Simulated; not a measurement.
# MoPdRuRh: 7 runs along one coordinate

System: MoPdRuRh (4 atoms in the cell).
Method: Kohn-Sham DFT of a periodic cell, PBEsol, all-electron LAPW, scalar-relativistic, no spin polarisation.

The 7 runs differ only in the geometry, by an even scaling of the cell at fixed fractional positions. The structure derives from a Materials Project entry.

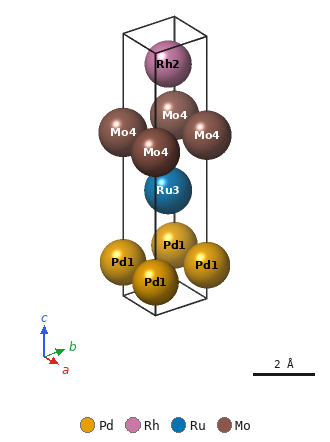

Figure 1. The structure of run 4 (spheres-only view of the cell of the calculation, seen slightly off an axis; atoms are numbered from 1 in the order of the input).

**Input of run 4**
```yaml
crystal:
  lattice:
    - [2.7793502546, 0.0, 0.0]
    - [-1.3896751273, 2.4069879265, 0.0]
    - [0.0, 0.0, 8.917319]
  atoms:
    - { symbol: Pd, position: [0.0, 0.0, 0.127433] }
    - { symbol: Rh, position: [0.3333333333, 0.6666666667, 0.865641] }
    - { symbol: Ru, position: [0.3333333333, 0.6666666667, 0.383897] }
    - { symbol: Mo, position: [0.0, 0.0, 0.623029] }
kpoints:
  mp_grid: { grid: [11, 11, 3] }
scf:
  occupations: { method: fermi_dirac, width: 0.05 }
hamiltonian:
  xc: pbesol
  pseudopotentials: { kind: all_electron, lapw: { basis_error: 0.001 } }
output:
  forces: true
  stress: true
  eigenvalues: true
```

Command:
```bash
dft run input.yaml --threads 2 --pin off --max-ram 8192MiB --backend cpu --events-out ev --progress --plain --runs-dir out
```

Run 5 differs from it as follows:
```diff
-    - [2.7793502546, 0.0, 0.0]
-    - [-1.3896751273, 2.4069879265, 0.0]
-    - [0.0, 0.0, 8.917319]
+    - [2.7977570841, 0.0, 0.0]
+    - [-1.3988785421, 2.4229287085, 0.0]
+    - [0.0, 0.0, 8.9763758138]
```

**Results, with one run withheld**

| run | volume per atom (Å³) | free energy per atom, from the lowest run given (meV) | pressure (GPa) |
| --- | --- | --- | --- |
| 1 | 14.019 | 0.92 | 3.46 |
| 2 | 14.317 | 0.00 | −2.35 |
| 3 | 14.616 | 9.27 | −7.50 |
| 4 | 14.914 | 27.55 | −12.05 |
| 5 | 15.212 | ? | ? |
| 6 | 15.510 | 87.10 | −19.62 |
| 7 | 15.809 | 126.59 | −22.75 |

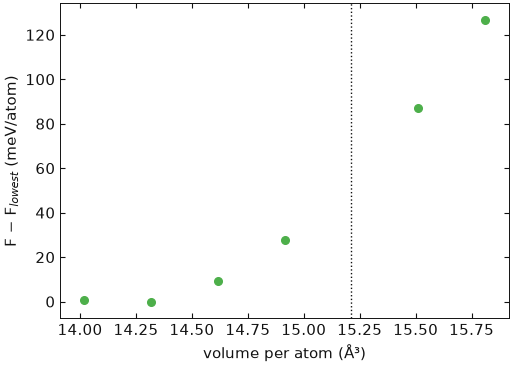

Figure 2. Free energy per atom of the runs given; the dotted line marks run 5.

Fit the runs given and predict run 5.

A cubic polynomial in V^(−2/3) (the Birch–Murnaghan form), fitted to the 6 runs given, misses them by at most 0.03 meV per atom. With x = V^(−2/3) − 0.16558 Å⁻², it reads F = 22.382 − 9246 x + 9.0216e+05 x² + 2.7693e+06 x³ (meV per atom). At run 5 it gives 53.83 meV per atom, and the run itself gives 53.81. The slope of the fit gives a pressure −dF/dV of −16.07 GPa there, and the run prints −16.07 GPa. The fit has its minimum at 14.193 Å³ per atom, where V d²F/dV² gives 276 GPa. Cell shape and fractional positions are held, so this is the stiffness under even scaling; the relaxed bulk modulus wasn't computed.

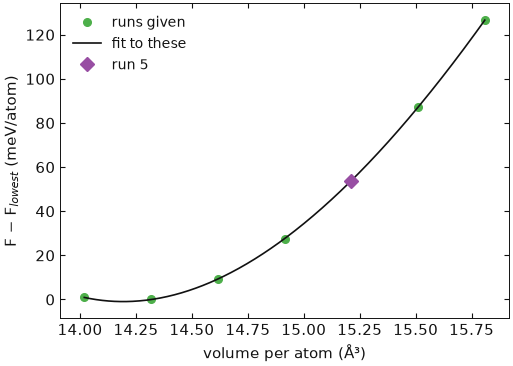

Figure 3. The fit and the withheld run.

**Output, shortened to warnings, some set-up lines, iterations and results (run 5)**
```
Basis set: ecut = 266.065338234707 eV, 611 PW (Γ), exchange–correlation at level 2
Symmetry: 6 space group operations
k-points: 42 of 363 (time reversal used)
Initial density: superposition of atomic densities (chi_scale 0.1, normalization cell, long waves kept (reshape's long-wave potential 0.37 eV rms))
[...]
SCF iter   1: F=—  HF=-500725.165839 eV  |F-HF|=—  |Δ(HF+E_count)|=         —  Δρ=1.63e-1  dr2=1.60e2  ethr=1.00e-1  ⟨swp⟩=2.5  Hψ=11370  notcnv=0
SCF iter   2: F=—  HF=-500739.898717 eV  |F-HF|=—  |Δ(HF+E_count)|=    1.47e1  Δρ=1.03e-1  dr2=3.43e1  ethr=1.00e-1  ⟨swp⟩=2.3  Hψ=7447  notcnv=0
SCF iter   3: F=—  HF=-500719.551892 eV  |F-HF|=—  |Δ(HF+E_count)|=    2.03e1  Δρ=5.70e-2  dr2=9.71e0  ethr=3.09e-2  ⟨swp⟩=2.0  Hψ=7728  notcnv=0
SCF iter   4: F=—  HF=-500717.921246 eV  |F-HF|=—  |Δ(HF+E_count)|=    1.63e0  Δρ=7.54e-2  dr2=3.64e1  ethr=8.75e-3  ⟨swp⟩=2.1  Hψ=7915  notcnv=0
SCF iter   5: F=—  HF=-500717.067211 eV  |F-HF|=—  |Δ(HF+E_count)|=   8.54e-1  Δρ=6.11e-2  dr2=2.75e1  ethr=8.75e-3  ⟨swp⟩=2.0  Hψ=7505  notcnv=0
[... 9 lines ...]
SCF iter  15: F=—  HF=-500715.919056 eV  |F-HF|=—  |Δ(HF+E_count)|=   2.22e-6  Δρ=6.99e-5  dr2=1.41e-5  ethr=5.31e-8  ⟨swp⟩=2.0  Hψ=8252  notcnv=0
SCF iter  16: F=—  HF=-500715.919055 eV  |F-HF|=—  |Δ(HF+E_count)|=   1.41e-6  Δρ=2.40e-5  dr2=4.53e-6  ethr=1.27e-8  ⟨swp⟩=2.0  Hψ=8252  notcnv=0
SCF iter  17: F=—  HF=-500715.919055 eV  |F-HF|=—  |Δ(HF+E_count)|=   1.79e-7  Δρ=8.54e-6  dr2=4.47e-7  ethr=4.08e-9  ⟨swp⟩=2.0  Hψ=8252  notcnv=0
SCF iter  18: F=-500715.919055 eV  HF=-500715.919055 eV  |F-HF|=7.80e-9  |Δ(HF+E_count)|=   2.05e-8  Δρ=2.80e-6  dr2=6.71e-9  ethr=4.03e-10  ⟨swp⟩=2.0  Hψ=8252  notcnv=0
SCF 1 converged in 18 iterations: F = -500715.919055 eV  dr2 = 6.71e-9
SCF converged after 18 iterations
Free energy (F): -500715.919055 eV
Harris-Foulkes:  -500715.919055 eV  (|F-HF|=7.80e-9)
Internal energy: -500715.879800 eV  (E = F + TS)
E sigma→0 (E₀):  -500715.899427 eV
Entropy (-TS):   -0.039254 eV (-9.814 meV/atom)
Fermi energy:    21.949192 eV
--- Per-component energies (eV) ---
  E_band       = -12609.702066
  E_kinetic    = 520984.606770
  E_xc         = -14458.079671
  E_electrostatic = -1007242.406899  (all electrons and nuclei)
  E_smearing   = -0.039254  (= −TS)
  E_closure    = 0.000000  (closes the sum)
  E_atoms      = -500681.474803  (free atoms, spherical and without spin; not in F)
  Σ components = -500715.919055   (vs F -500715.919055, Δ=0.00e0)
  Basis errors (estimates in eV, not in F): energy 2.6e-4 per atom: plane waves 2.0e-4 (1.0e-4 summed), levels above the bands 5.9e-98, relativity 2.0e-8, radial functions 6.5e-5, core shells 6.4e-7; eigenvalues (radial functions only) 2.4e-6; not estimated: angular momenta, meshes, grids; target …
--- Forces (eV/Å), atoms counted from 1 ---
  atom   1  Pd     0.00000000    -0.00000000     0.10861096
  atom   2  Rh    -0.00000000    -0.00000000    -0.30127652
  atom   3  Ru     0.00000000     0.00000000     0.33127542
  atom   4  Mo    -0.00000000     0.00000000    -0.13862575
  max |Σ_I F_I| component: 1.59e-5 eV/Å
--- Stress (GPa, compression-positive) ---
      -15.443636      -0.000000      -0.000000
        0.000000     -15.443636      -0.000000
       -0.000000      -0.000000     -17.325803
  P = ⅓ Tr σ = -16.0710 GPa (-160.710 kbar)
```

Timing: 7 timed runs behind this (PBEsol single point; inputs of 4 atoms) needed 71 to 88 s of wall time each (median 73 s), on 2 threads of Intel Xeon Platinum 8259CL (Skylake/Cascade Lake). The hosts were shared, and the program was a development build.
